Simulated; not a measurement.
Run report: TiClF$_{3}$, geometry relaxation

TiClF$_{3}$, computed with RKS PBE0-D4/def2-TZVP.

Figures and captions count atoms from 1; the log counts them from 0 in places.

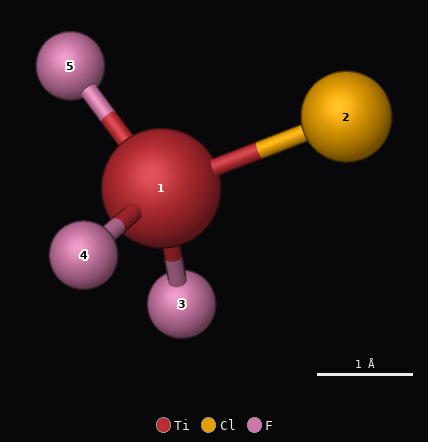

*The structure as given in the input (ball-and-stick view, seen at a tilt; atoms are numbered from 1 in the order of the input). Sticks mark near contacts.*

Bond lengths as drawn: Cl–Ti 2.18 Å and F–Ti 1.74 Å.

### Summary

- outcome: converged
- total energy: −43783.1808 eV
- mean-field energy: −43783.0841 eV
- dispersion energy: −0.0967 eV
- SCF solution under orbital rotations: stable
- largest force (length of the vector) at the end: 0.001 eV/Å
- dipole moment: 0.21 D
- hardware: 8 threads of Oxide Virtual Turin-like, 27 GiB of memory available, shared host
- wall time: 8 s (CPU time 40 s)
- peak memory: 0.52 GiB

### Input file
```yaml
crystal:
  periodic: [false, false, false]
  atoms:
    - {symbol: Ti, position_ang: [-0.608247, 0.159372, -0.720659]}
    - {symbol: Cl, position_ang: [0.514909, -1.593256, -1.352670]}
    - {symbol: F, position_ang: [-1.768592, 0.565549, -1.946128]}
    - {symbol: F, position_ang: [-1.454348, -0.175360, 0.758815]}
    - {symbol: F, position_ang: [0.464003, 1.507604, -0.499514]}
basis:
  gaussian: {orbitals: def2-TZVP}
hamiltonian: {xc: pbe0, dispersion: d4}
relax: {f_tol: 0.005, max_steps: 200}
```

Launch command:
```bash
dft run in.yaml --threads 8 --pin off --events-out ev --progress --plain --max-ram 19148MiB
```

### What the program printed
```
Functional definition: PBE0
  name "PBE0"
  cite "Adamo & Barone, J. Chem. Phys. 110, 6158 (1999) doi:10.1063/1.478522"
  cite "Perdew, Burke & Ernzerhof, Phys. Rev. Lett. 77, 3865 (1996) doi:10.1103/PhysRevLett.77.3865"
  parent pbe
  parameter a = 0.25
  parameter kappa = 0.804
  parameter beta = 0.06672455060314922
  exchange = (1 - a)*pbe_x(kappa = kappa, mu = beta*pi^2/3) + a*exact_x
  correlation = pbe_c(beta = beta)
1202 factors; their error is unknown
mean field evaluation 1: about -43776.5806 eV, gradient 6.5e1 eV
mean field evaluation 2: about -43662.1765 eV, gradient 3.2e2 eV
mean field evaluation 4: about -43782.5051 eV, gradient 1.4e1 eV
mean field evaluation 8: about -43782.8908 eV, gradient 1.3e-1 eV
mean field evaluation 16: about -43783.0833 eV, gradient 7.0e-5 eV
mean field -43783.08329491 eV, -1608.9986338481 hartree, gradient 7.0e-5 eV, S^2 0.000000; 0 other end points of the search recorded, 0 dependent functions left out
the calculation of the forces begins
reference -43783.08333270 eV, -1608.9986352370 hartree; 33, 33 occupied and 142, 142 virtual orbitals, 1202 factors
relax step   1: F+E_penalty+E_count = -43783.17999956 eV  Δ(F+E_penalty+E_count) = +0.000e0 eV  max|allowed force component| = 6.084e-2 eV/Å  Δτ_max = 0.0000 Å  (27 SCF iters, accepted)
these checks for a lower state are left out or cut short: starts, cluster_reference, orbital_swaps, neighbouring_geometries, increment
1202 factors; their error is unknown
mean field -43783.08391766 eV, -1608.9986567337 hartree, gradient 1.3e-5 eV, S^2 0.000000; 0 other end points of the search recorded, 0 dependent functions left out
the calculation of the forces begins
reference -43783.08395544 eV, -1608.9986581223 hartree; 33, 33 occupied and 142, 142 virtual orbitals, 1202 factors
relax step   2: F+E_penalty+E_count = -43783.18064885 eV  Δ(F+E_penalty+E_count) = -6.493e-4 eV  max|allowed force component| = 1.908e-2 eV/Å  Δτ_max = 0.0087 Å  (32 SCF iters, accepted)
these checks for a lower state are left out or cut short: starts, cluster_reference, orbital_swaps, neighbouring_geometries, increment
1202 factors; their error is unknown
mean field -43783.08407206 eV, -1608.9986624079 hartree, gradient 1.4e-5 eV, S^2 0.000000; 0 other end points of the search recorded, 0 dependent functions left out
the calculation of the forces begins
reference -43783.08410984 eV, -1608.9986637963 hartree; 33, 33 occupied and 142, 142 virtual orbitals, 1202 factors
relax step   3: F+E_penalty+E_count = -43783.18081209 eV  Δ(F+E_penalty+E_count) = -1.632e-4 eV  max|allowed force component| = 9.302e-4 eV/Å  Δτ_max = 0.0059 Å  (33 SCF iters, accepted)
1202 factors; their error is unknown
mean field evaluation 32: about -43782.8896 eV, gradient 1.5e-1 eV
```

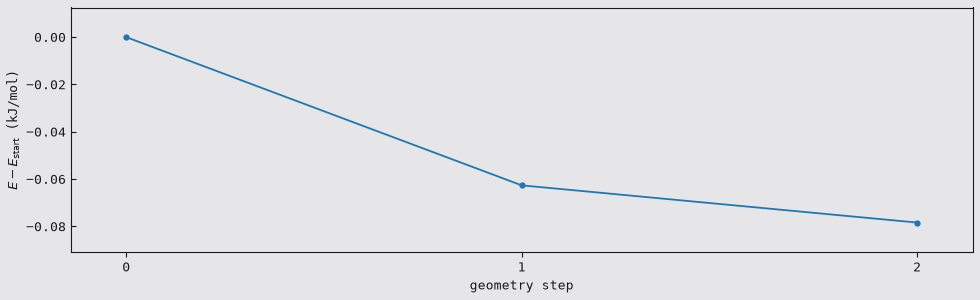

*Progress of the relaxation, step by step (the first geometry is step 0 here and step 1 in the log).*

The largest moves after the best rigid fit, 0.010 Å, are those of Ti1, F3, F4 and F5. Largest moves by element: F 0.010 Å, Ti 0.010 Å, Cl 0.007 Å. The energy falls by 0.08 kJ/mol in 2 geometry steps. The largest force component goes from 0.061 to 0.00093 eV/Å. (Atoms are counted from 1 in the order of the input.)

```
mean field -43783.08407206 eV, -1608.9986624079 hartree, gradient 1.7e-5 eV, S^2 0.000000; 1 other end points of the search recorded, 0 dependent functions left out
the calculation of the forces begins
reference -43783.08410984 eV, -1608.9986637963 hartree; 33, 33 occupied and 142, 142 virtual orbitals, 1202 factors
Total energy: -43783.18084988 eV, -1609.0022189270 hartree
Atom 0 at    -0.613989     0.160232    -0.728181 Å, force    -0.000763     0.000930     0.000145 eV/Å
Atom 1 at     0.517437    -1.591444    -1.346286 Å, force     0.000465    -0.000761    -0.000302 eV/Å
Atom 2 at    -1.775440     0.568950    -1.952111 Å, force    -0.000310    -0.000179    -0.000721 eV/Å
Atom 3 at    -1.444526    -0.174264     0.759249 Å, force     0.000462     0.000135     0.000329 eV/Å
Atom 4 at     0.464242     1.500436    -0.492827 Å, force     0.000146    -0.000125     0.000549 eV/Å
Dipole moment:     0.022924    -0.035419    -0.012429 e Å
```

### Trajectory as extended XYZ (Å, eV, eV/Å), 3 frames, from step=1 to step=3
```
5
Properties=species:S:1:pos:R:3:forces:R:3 step=1 energy=-43783.18000
Ti   -0.6082    0.1594   -0.7207   -0.0578   0.0149  -0.0608
Cl    0.5149   -1.5933   -1.3527    0.0082   0.0067   0.0214
F    -1.7686    0.5655   -1.9461    0.0086  -0.0030   0.0085
F    -1.4543   -0.1754    0.7588    0.0387   0.0061   0.0027
F     0.4640    1.5076   -0.4995    0.0024  -0.0247   0.0282
5
Properties=species:S:1:pos:R:3:forces:R:3 step=2 energy=-43783.18065
Ti   -0.6127    0.1601   -0.7264   -0.0070   0.0039  -0.0022
Cl    0.5185   -1.5917   -1.3450   -0.0018   0.0015  -0.0007
F    -1.7748    0.5712   -1.9481   -0.0032  -0.0049  -0.0118
F    -1.4490   -0.1778    0.7576    0.0191   0.0110  -0.0016
F     0.4657    1.5020   -0.4983   -0.0071  -0.0114   0.0163
5
Properties=species:S:1:pos:R:3:forces:R:3 step=3 energy=-43783.18081
Ti   -0.6140    0.1602   -0.7282   -0.0008   0.0009   0.0001
Cl    0.5174   -1.5914   -1.3463    0.0005  -0.0008  -0.0003
F    -1.7754    0.5689   -1.9521   -0.0003  -0.0002  -0.0007
F    -1.4445   -0.1743    0.7592    0.0005   0.0001   0.0003
F     0.4642    1.5004   -0.4928    0.0001  -0.0001   0.0005
```
